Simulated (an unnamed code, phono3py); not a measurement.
# Scattering channels in RbCl (Fm-3m), one at a time, part 4 of 5

Aim: with force constants in hand, see how mesh, solver, isotopes and boundaries change the conductivity of RbCl.

Experimental results on record:
- thermal conductivity 2.8 W/m/K near room temperature (given in “Combining the AFLOW GIBBS and Elastic Libraries to efficiently and robustly screen thermo-mechanical properties of solids”, 2017, arXiv:1611.05714)

phono3py 4.10.0; DFT LDA, scalar-relativistic, plane waves, PAW; phono3py on the unnamed code's force constants.

So far, κ at 300 K (W/m/K): step 2 (relaxation-time solution) 4.96; step 15 (boundary mean free path 0.1 micrometre) 3.90; step 16 (solver LBTE) 5.10; step 17 (solver RTA with coherences (SMM19)) 5.02; step 18 (delta function Gaussian, sigma 0.03 THz) 4.98.

The database entry behind the starting cell differs from later determinations by our own check (about 0.5 % short), so it need not match the best structure at ambient conditions.

## (19) Gaussian smearing, third order supercell 3×3×3, supercell 6×6×6 (run 2)

A Gaussian replaces the tetrahedron method for energy conservation; its width must match the mesh.

File phono3py.yaml:

```yaml
phono3py:
  version: "4.10.0"
  frequency_unit_conversion_factor: 15.633302
  symmetry_tolerance: 1.00000e-05

physical_unit:
  atomic_mass: "AMU"
  length: "angstrom"

space_group:
  type: "Fm-3m"
  number: 225
  Hall_symbol: "-F 4 2 3"

primitive_matrix:
- [  1.000000000000000,  0.000000000000000,  0.000000000000000 ]
- [  0.000000000000000,  1.000000000000000,  0.000000000000000 ]
- [  0.000000000000000,  0.000000000000000,  1.000000000000000 ]

supercell_matrix:
- [   3,   0,   0 ]
- [   0,   3,   0 ]
- [   0,   0,   3 ]

# [primitive_cell block left out]
unit_cell:
  lattice:
  - [     0.000000000000000,     3.188540650900000,     3.188540650900000 ] # a
  - [     3.188540650900000,     0.000000000000000,     3.188540650900000 ] # b
  - [     3.188540650900000,     3.188540650900000,     0.000000000000000 ] # c
  points:
  - symbol: Rb # 1
    coordinates: [  0.000000000000000,  0.000000000000000,  0.000000000000000 ]
    mass: 85.467800
    reduced_to: 1
  - symbol: Cl # 2
    coordinates: [  0.500000000000000,  0.500000000000000,  0.500000000000000 ]
    mass: 35.450000
    reduced_to: 2

# [supercell block left out]
phonon_supercell_matrix:
- [   6,   0,   0 ]
- [   0,   6,   0 ]
- [   0,   0,   6 ]

# [phonon_primitive_cell block left out]
# [phonon_supercell block left out]
nac:
  born_effective_charge:
  - # 1 (Rb)
    - [  1.157822255154862,  0.000000000000000,  0.000000000000000 ]
    - [  0.000000000000000,  1.157822255154862,  0.000000000000000 ]
    - [  0.000000000000000,  0.000000000000000,  1.157822255154862 ]
  - # 2 (Cl)
    - [ -1.157822255154862,  0.000000000000000,  0.000000000000000 ]
    - [  0.000000000000000, -1.157822255154862,  0.000000000000000 ]
    - [  0.000000000000000,  0.000000000000000, -1.157822255154862 ]
  dielectric_constant:
    - [  2.518556897856578,  0.000000000000000,  0.000000000000000 ]
    - [  0.000000000000000,  2.518556897856579,  0.000000000000000 ]
    - [  0.000000000000000,  0.000000000000000,  2.518556897856579 ]
  unit_conversion_factor: 14.399645
```

On the command line:

```
$ phono3py phono3py.yaml --mesh 17 17 17 --br --isotope --sigma 1 --ts 100 300
```

What it wrote:

```text
[banner, memory and clock lines left out]
Rust backend (phonors) using rayon (16 threads).
Running in phono3py.load mode.
Spglib version 2.8.0
----------------------------- General settings -----------------------------
Run mode: conductivity-RTA
HDF5 data compression filter: gzip
Crystal structure was read from "phono3py.yaml".
Supercell (dim): [3 3 3]
Phonon supercell (dim-fc2): [6 6 6]
Primitive matrix:
  [1. 0. 0.]
  [0. 1. 0.]
  [0. 0. 1.]
Spacegroup: Fm-3m (225)
Use -v option to watch primitive cell, unit cell, and supercell structures.
[...]
Number of triplets: 1305
Frequency     group velocity (x, y, z)     |gv|
[...]
4.124   (  -0.000    1.582    0.205)    1.595
   4.140   (   0.000   -1.402   -0.224)    1.420
=================== End of collection of collisions ===================
----------- Thermal conductivity (W/m-k) for sigma=1.0 -----------
#  T(K)        xx         yy         zz         yz         xz         xy
  100.0      17.357     17.357     17.357      0.000      0.000     -0.000
  300.0       5.439      5.439      5.439      0.000      0.000     -0.000

Thermal conductivity related properties and sigma 1.0
were written into "kappa-m171717-s1.hdf5".
Summary of calculation was written in "phono3py.yaml".
```

Elapsed: 8.2 s, on 16 threads of Arm Neoverse V2, shared host; peak memory 0.22 GiB.

This step gave:

| Item | Value |
| --- | --- |
| κ at 300 K | 5.439 W/m/K |
| κ xx, yy, zz at 300 K | 5.439, 5.439, 5.439 W/m/K |

With a width of 1 THz κ at 300 K is 5.44 W/(m K), +9.6 % from the tetrahedron value; a width this large blurs energy conservation.

For the κ at 300 K, step 18 gave 4.98 W/m/K; this run, with sigma 1 THz, gives 5.44 W/m/K (+9 %).

## (20) Two-phonon phase space, third order supercell 3×3×3, supercell 6×6×6

The two-phonon density of states counts the channels open to a mode, without matrix elements.

phono3py.yaml is that of step 19.

On the command line:

```
$ phono3py phono3py.yaml --mesh 19 19 19 --jdos --gp 0 --num-freq-points 80
```

What it wrote:

```text
[banner, memory and clock lines left out]
Rust backend (phonors) using rayon (16 threads).
Running in phono3py.load mode.
Spglib version 2.8.0
----------------------------- General settings -----------------------------
Run mode: jdos
HDF5 data compression filter: gzip
Crystal structure was read from "phono3py.yaml".
Supercell (dim): [3 3 3]
Phonon supercell (dim-fc2): [6 6 6]
Primitive matrix:
  [1. 0. 0.]
  [0. 1. 0.]
  [0. 0. 1.]
Spacegroup: Fm-3m (225)
Use -v option to watch primitive cell, unit cell, and supercell structures.
NAC parameters were read from "phono3py.yaml".
fc3 was read from "fc3.hdf5".
fc2 was read from "fc2.hdf5".
----------------------------- Force constants ------------------------------
Max drift of fc3: -0.00000000 (yyy) -0.00000000 (yyy) -0.00000000 (yyy)
Max drift of fc2: -0.00000000 (zz) -0.00000000 (zz)
--------------------------- Calculation settings ---------------------------
Non-analytical term correction (NAC): True
NAC unit conversion factor:  14.39964
BZ integration: Tetrahedron-method
Cutoff frequency: 0.01
Number of frequency sampling points: 80
Mesh sampling: [ 19 19 19 ]
Generating grid system ... [ 19 19 19 ]
  PRB 50, 13035(R) (1994), PRB 55, 10355 (1997)
  G-cutoff distance: 1.03, Number of G-points: 307, Lambda: 0.17
--------------------------------- Joint DOS ---------------------------------
Running harmonic phonon calculations...
======================= Grid point 0 (1/1) =======================
q-point: ( 0.00  0.00  0.00)
Number of triplets: 220
Frequency
  -0.000
  -0.000
   0.000
   3.951
   3.951
   3.951
Tetrahedron method is used.
Calculations at 80 frequency points are divided into 8 batches.
1/8: [ 1  2  3  4  5  6  7  8  9 10]
2/8: [11 12 13 14 15 16 17 18 19 20]
3/8: [21 22 23 24 25 26 27 28 29 30]
4/8: [31 32 33 34 35 36 37 38 39 40]
5/8: [41 42 43 44 45 46 47 48 49 50]
6/8: [51 52 53 54 55 56 57 58 59 60]
7/8: [61 62 63 64 65 66 67 68 69 70]
8/8: [71 72 73 74 75 76 77 78 79 80]
JDOS is written into "jdos-m191919-g0.dat".
```

Wall time 2.8 s (16 threads); peak memory 0.22 GiB.

The joint density of states at Gamma has structure finer than the step of the table below, so its rows give means over 0.5 THz, whole bins alone (the curve runs from 0 to 11.0 THz). Peaks (THz: height): absorption class 0.14: 16.0, 0.70: 11.6, 1.67: 11.3; decay class 4.45: 5.43, 5.85: 14.0, 6.54: 11.2, 8.07: 9.93.

Joint density of states at Gamma against frequency; means over each step:

| frequency (THz) | absorption class (1/THz) | decay class (1/THz) |
| --- | --- | --- |
| 0.5 | 10.8 | 0.0221 |
| 1.0 | 8.63 | 0.109 |
| 1.5 | 10.3 | 0.278 |
| 2.0 | 9.78 | 0.569 |
| 2.5 | 8.23 | 1.13 |
| 3.0 | 3.97 | 1.52 |
| 3.5 | 1.24 | 2.64 |
| 4.0 | 0.508 | 4.64 |
| 4.5 | 0.266 | 4.45 |
| 5.0 | 0.0912 | 5.06 |
| 5.5 | 0.00238 | 8.56 |
| 6.0 | 0 | 10.9 |
| 6.5 | 0 | 9.55 |
| 7.0 | 0 | 3.66 |
| 7.5 | 0 | 4.41 |
| 8.0 | 0 | 7.63 |
| 8.5 | 0 | 3.97 |
| 9.0 | 0 | 1.41 |
| 9.5 | 0 | 0.371 |
| 10.0 | 0 | 0.152 |
| 10.5 | 0 | 0.0917 |

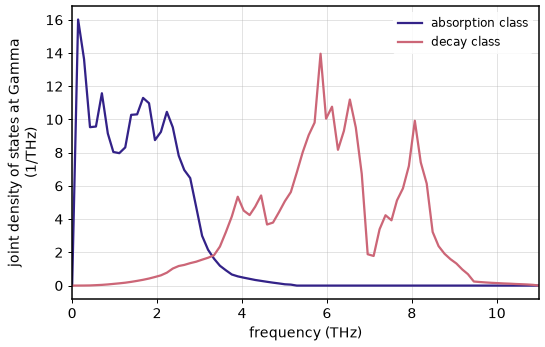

Joint density of states at Gamma, plotted against frequency.

## (21) Without the dipole term, third order supercell 3×3×3, supercell 6×6×6

Dropping the dipole term tests how much its part of the interpolation matters for κ.

phono3py.yaml is that of step 20.

On the command line:

```
$ phono3py phono3py.yaml --mesh 17 17 17 --br --isotope --nonac --ts 100 300
```

What it wrote:

```text
Rust backend (phonors) using rayon (16 threads).
Running in phono3py.load mode.
Spglib version 2.8.0
----------------------------- General settings -----------------------------
Run mode: conductivity-RTA
HDF5 data compression filter: gzip
Crystal structure was read from "phono3py.yaml".
Supercell (dim): [3 3 3]
Phonon supercell (dim-fc2): [6 6 6]
Primitive matrix:
  [1. 0. 0.]
  [0. 1. 0.]
  [0. 0. 1.]
Spacegroup: Fm-3m (225)
Use -v option to watch primitive cell, unit cell, and supercell structures.
fc3 was read from "fc3.hdf5".
fc2 was read from "fc2.hdf5".
----------------------------- Force constants ------------------------------
Max drift of fc3: -0.00000000 (yyy) -0.00000000 (yyy) -0.00000000 (yyy)
Max drift of fc2: -0.00000000 (zz) -0.00000000 (zz)
--------------------------- Calculation settings ---------------------------
BZ integration: Tetrahedron-method
Temperature:  100.0  300.0
Cutoff frequency: 0.01
Mesh sampling: [ 17 17 17 ]
Generating grid system ... [ 17 17 17 ]
fc3-r2q-transformation over three atoms: True
--------------------------- Phonon calculations ----------------------------
Running harmonic phonon calculations...
-------------------- Lattice thermal conductivity (RTA) --------------------
Running heat capacity calculations...
Running velocity calculations...
Running isotope scattering calculations with tetrahedron method...
======================= Grid point 0 (1/165) =======================
q-point: ( 0.00  0.00  0.00)
Boundary mean free path (millimeter): 1000.000
Mass variance parameters: 1.10e-04 5.83e-04
Number of triplets: 165
Frequency     group velocity (x, y, z)     |gv|
  -0.000   (   0.000    0.000    0.000)    0.000
  -0.000   (   0.000    0.000    0.000)    0.000
  -0.000   (   0.000    0.000    0.000)    0.000
   3.951   (   0.000    0.000    0.000)    0.000
   3.951   (   0.000    0.000    0.000)    0.000
   3.951   (   0.000    0.000    0.000)    0.000
======================= Grid point 1 (2/165) =======================
q-point: ( 0.06  0.00  0.00)
Boundary mean free path (millimeter): 1000.000
Mass variance parameters: 1.10e-04 5.83e-04
Number of triplets: 489
Frequency     group velocity (x, y, z)     |gv|
   0.381   ( -13.602   13.602   13.602)   23.560
   0.381   ( -13.602   13.602   13.602)   23.560
   0.482   ( -17.359   17.359   17.359)   30.066
   3.948   (   0.283   -0.283   -0.283)    0.491
   3.948   (   0.283   -0.283   -0.283)    0.491
   4.295   ( -21.937   21.937   21.937)   37.996
[162 grid points left out]
======================= Grid point 1322 (165/165) =======================
q-point: ( 0.71  0.47  0.24)
Boundary mean free path (millimeter): 1000.000
Mass variance parameters: 1.10e-04 5.83e-04
Number of triplets: 1305
Frequency     group velocity (x, y, z)     |gv|
   1.734   (   0.000   10.570    1.157)   10.633
   1.870   (  -0.000  -10.481   -6.602)   12.387
   2.507   (   0.000    4.886   -1.293)    5.054
   3.863   (   0.000   -1.391    0.865)    1.638
   4.123   (  -0.000    1.682    0.402)    1.730
   4.141   (   0.000   -1.508   -0.179)    1.519
=================== End of collection of collisions ===================
----------- Thermal conductivity (W/m-k) with tetrahedron method -----------
#  T(K)        xx         yy         zz         yz         xz         xy
  100.0      15.882     15.882     15.882      0.000     -0.000     -0.000
  300.0       4.986      4.986      4.986      0.000     -0.000     -0.000

Thermal conductivity related properties were written into
"kappa-m171717.hdf5".
Summary of calculation was written in "phono3py.yaml".
```

The job ended after 10 s (16 threads; peak memory 0.22 GiB).

This step gave:

```
κ at 300 K            : 4.986 W/m/K
κ xx, yy, zz at 300 K : 4.986, 4.986, 4.986 W/m/K
```

W/m/K. Kappa, by row:

| T (K) | xx | yy | zz | yz | xz | xy |
| --- | --- | --- | --- | --- | --- | --- |
| 100 | 15.88 | 15.88 | 15.88 | 0 | 0 | 0 |
| 300 | 4.986 | 4.986 | 4.986 | 0 | 0 | 0 |

κ at 300 K goes from 4.96 to 4.99 W/(m K). Only the interpolation between the solved wavevectors changes, and the fewer these are, the more it matters.

## (22) A changed mass, third order supercell 3×3×3, supercell 6×6×6

Changing one mass at fixed force constants separates the effect of mass from that of bonding.

phono3py.yaml is that of step 21.

On the command line:

```
$ phono3py phono3py.yaml --mesh 17 17 17 --br --mass 42.734 35.450 --ts 100 300
```

What it wrote:

```text
[banner, memory and clock lines left out]
Rust backend (phonors) using rayon (16 threads).
Running in phono3py.load mode.
Spglib version 2.8.0
----------------------------- General settings -----------------------------
Run mode: conductivity-RTA
HDF5 data compression filter: gzip
Crystal structure was read from "phono3py.yaml".
Supercell (dim): [3 3 3]
Phonon supercell (dim-fc2): [6 6 6]
Primitive matrix:
  [1. 0. 0.]
  [0. 1. 0.]
  [0. 0. 1.]
Spacegroup: Fm-3m (225)
Use -v option to watch primitive cell, unit cell, and supercell structures.
NAC parameters were read from "phono3py.yaml".
fc3 was read from "fc3.hdf5".
fc2 was read from "fc2.hdf5".
----------------------------- Force constants ------------------------------
Max drift of fc3: -0.00000000 (yyy) -0.00000000 (yyy) -0.00000000 (yyy)
Max drift of fc2: -0.00000000 (zz) -0.00000000 (zz)
--------------------------- Calculation settings ---------------------------
Non-analytical term correction (NAC): True
NAC unit conversion factor:  14.39964
BZ integration: Tetrahedron-method
Temperature:  100.0  300.0
Cutoff frequency: 0.01
Mesh sampling: [ 17 17 17 ]
Generating grid system ... [ 17 17 17 ]
fc3-r2q-transformation over three atoms: True
--------------------------- Phonon calculations ----------------------------
  PRB 50, 13035(R) (1994), PRB 55, 10355 (1997)
  G-cutoff distance: 1.03, Number of G-points: 307, Lambda: 0.17
Running harmonic phonon calculations...
-------------------- Lattice thermal conductivity (RTA) --------------------
Running heat capacity calculations...
Running velocity calculations...
======================= Grid point 0 (1/165) =======================
q-point: ( 0.00  0.00  0.00)
Boundary mean free path (millimeter): 1000.000
Number of triplets: 165
Frequency     group velocity (x, y, z)     |gv|
  -0.000   (   0.000    0.000    0.000)    0.000
  -0.000   (   0.000    0.000    0.000)    0.000
   0.000   (   0.000    0.000    0.000)    0.000
   4.493   (   0.000    0.000    0.000)    0.000
   4.493   (   0.000    0.000    0.000)    0.000
   4.493   (   0.000    0.000    0.000)    0.000
======================= Grid point 1 (2/165) =======================
q-point: ( 0.06  0.00  0.00)
Boundary mean free path (millimeter): 1000.000
Number of triplets: 489
Frequency     group velocity (x, y, z)     |gv|
   0.470   ( -16.894   16.894   16.894)   29.260
   0.470   ( -16.894   16.894   16.894)   29.260
   0.601   ( -21.647   21.647   21.647)   37.494
   4.479   (   0.999   -0.999   -0.999)    1.731
   4.479   (   0.999   -0.999   -0.999)    1.731
   6.215   (   1.729   -1.729   -1.729)    2.995
[162 grid points left out]
======================= Grid point 1322 (165/165) =======================
q-point: ( 0.71  0.47  0.24)
Boundary mean free path (millimeter): 1000.000
Number of triplets: 1305
Frequency     group velocity (x, y, z)     |gv|
   2.196   (  -0.000   13.105    1.470)   13.187
   2.357   (   0.000  -12.123   -8.025)   14.538
   3.495   (  -0.000   19.304   -0.021)   19.304
   3.899   (   0.000  -15.442   -1.737)   15.540
   4.681   (   0.000    1.432    0.248)    1.453
   4.684   (  -0.000   -1.262    2.479)    2.782
=================== End of collection of collisions ===================
----------- Thermal conductivity (W/m-k) with tetrahedron method -----------
#  T(K)        xx         yy         zz         yz         xz         xy
  100.0      25.420     25.420     25.420      0.000      0.000     -0.000
  300.0       8.226      8.226      8.226      0.000      0.000     -0.000

Thermal conductivity related properties were written into
"kappa-m171717.hdf5".
Summary of calculation was written in "phono3py.yaml".
```

Wall time 8.9 s (16 threads); peak memory 0.22 GiB.

This step gave:

```
κ at 300 K            : 8.226 W/m/K
κ xx, yy, zz at 300 K : 8.226, 8.226, 8.226 W/m/K
```

W/m/K. Kappa, by row:

| T (K) | xx | yy | zz | yz | xz | xy |
| --- | --- | --- | --- | --- | --- | --- |
| 100 | 25.42 | 25.42 | 25.42 | 0 | 0 | 0 |
| 300 | 8.226 | 8.226 | 8.226 | 0 | 0 | 0 |

Without isotope scattering in either run, κ at 300 K goes from 5.03 to 8.23 W/(m K).

## (23) Mass disorder, third order supercell 3×3×3, supercell 6×6×6

A typed mass variance takes the place of the natural one on the sites of one element, as a model of more or less disorder.

phono3py.yaml is that of step 22.

On the command line:

```
$ phono3py phono3py.yaml --mesh 17 17 17 --br --isotope --mv 0.0001097 0.003 --ts 100 150 200 300 400 500
```

What it wrote:

```text
[banner, memory and clock lines left out]
Rust backend (phonors) using rayon (16 threads).
Running in phono3py.load mode.
Spglib version 2.8.0
----------------------------- General settings -----------------------------
Run mode: conductivity-RTA
HDF5 data compression filter: gzip
Crystal structure was read from "phono3py.yaml".
Supercell (dim): [3 3 3]
Phonon supercell (dim-fc2): [6 6 6]
Primitive matrix:
  [1. 0. 0.]
  [0. 1. 0.]
  [0. 0. 1.]
Spacegroup: Fm-3m (225)
Use -v option to watch primitive cell, unit cell, and supercell structures.
NAC parameters were read from "phono3py.yaml".
fc3 was read from "fc3.hdf5".
fc2 was read from "fc2.hdf5".
----------------------------- Force constants ------------------------------
Max drift of fc3: -0.00000000 (yyy) -0.00000000 (yyy) -0.00000000 (yyy)
Max drift of fc2: -0.00000000 (zz) -0.00000000 (zz)
--------------------------- Calculation settings ---------------------------
Non-analytical term correction (NAC): True
NAC unit conversion factor:  14.39964
BZ integration: Tetrahedron-method
Temperature:  100.0  150.0  200.0  300.0  400.0 ... 500.0
Cutoff frequency: 0.01
Mesh sampling: [ 17 17 17 ]
Generating grid system ... [ 17 17 17 ]
fc3-r2q-transformation over three atoms: True
--------------------------- Phonon calculations ----------------------------
  PRB 50, 13035(R) (1994), PRB 55, 10355 (1997)
  G-cutoff distance: 1.03, Number of G-points: 307, Lambda: 0.17
Running harmonic phonon calculations...
-------------------- Lattice thermal conductivity (RTA) --------------------
Running heat capacity calculations...
Running velocity calculations...
Running isotope scattering calculations with tetrahedron method...
======================= Grid point 0 (1/165) =======================
q-point: ( 0.00  0.00  0.00)
Boundary mean free path (millimeter): 1000.000
Mass variance parameters: 1.10e-04 3.00e-03
Number of triplets: 165
Frequency     group velocity (x, y, z)     |gv|
  -0.000   (   0.000    0.000    0.000)    0.000
  -0.000   (   0.000    0.000    0.000)    0.000
   0.000   (   0.000    0.000    0.000)    0.000
   3.951   (   0.000    0.000    0.000)    0.000
   3.951   (   0.000    0.000    0.000)    0.000
   3.951   (   0.000    0.000    0.000)    0.000
======================= Grid point 1 (2/165) =======================
q-point: ( 0.06  0.00  0.00)
Boundary mean free path (millimeter): 1000.000
Mass variance parameters: 1.10e-04 3.00e-03
Number of triplets: 489
Frequency     group velocity (x, y, z)     |gv|
   0.377   ( -13.537   13.537   13.537)   23.447
   0.377   ( -13.537   13.537   13.537)   23.447
   0.484   ( -17.396   17.396   17.396)   30.131
   3.943   (   0.551   -0.551   -0.551)    0.954
   3.943   (   0.551   -0.551   -0.551)    0.954
   5.466   (   1.443   -1.443   -1.443)    2.499
[162 grid points left out]
======================= Grid point 1322 (165/165) =======================
q-point: ( 0.71  0.47  0.24)
Boundary mean free path (millimeter): 1000.000
Mass variance parameters: 1.10e-04 3.00e-03
Number of triplets: 1305
Frequency     group velocity (x, y, z)     |gv|
   1.763   (  -0.000   10.382    1.185)   10.450
   1.887   (   0.000   -9.513   -5.423)   10.950
   2.501   (  -0.000    4.929   -1.491)    5.150
   3.852   (   0.000   -1.690    0.764)    1.855
   4.124   (  -0.000    1.582    0.205)    1.595
   4.140   (   0.000   -1.402   -0.224)    1.420
=================== End of collection of collisions ===================
----------- Thermal conductivity (W/m-k) with tetrahedron method -----------
#  T(K)        xx         yy         zz         yz         xz         xy
  100.0      15.209     15.209     15.209      0.000      0.000     -0.000
  150.0       9.827      9.827      9.827      0.000      0.000     -0.000
  200.0       7.312      7.312      7.312      0.000      0.000     -0.000
  300.0       4.867      4.867      4.867      0.000      0.000     -0.000
  400.0       3.657      3.657      3.657      0.000      0.000     -0.000
  500.0       2.932      2.932      2.932      0.000      0.000     -0.000

Thermal conductivity related properties were written into
"kappa-m171717.hdf5".
Summary of calculation was written in "phono3py.yaml".
```

It took 10 s on 16 threads; peak memory 0.22 GiB; 94 s of CPU time.

Numbers from this step:

| Property | Result |
| --- | --- |
| κ at 300 K | 4.867 W/m/K |
| κ xx, yy, zz at 300 K | 4.867, 4.867, 4.867 W/m/K |

W/m/K. Kappa, by row:

| T (K) | xx | yy | zz | yz | xz | xy |
| --- | --- | --- | --- | --- | --- | --- |
| 100 | 15.21 | 15.21 | 15.21 | 0 | 0 | 0 |
| 150 | 9.827 | 9.827 | 9.827 | 0 | 0 | 0 |
| 200 | 7.312 | 7.312 | 7.312 | 0 | 0 | 0 |
| 300 | 4.867 | 4.867 | 4.867 | 0 | 0 | 0 |
| 400 | 3.657 | 3.657 | 3.657 | 0 | 0 | 0 |
| 500 | 2.932 | 2.932 | 2.932 | 0 | 0 | 0 |

κ at 300 K goes from 4.96 in the base run to 4.87 W/(m K).

(Part 4 of 5 ends here.)

[Logs are printed without paths, hosts, clocks, repeated set-up lines and the standing remarks that a program may print on its own settings, such as how far it seeks lower states.]

[Hosts, paths, dates, database ids (printed as entryN), source tags and the programs' standing remarks are cut or masked in the printed files.]

[A step with changed settings may run another functional than the one named; its input shows which.]
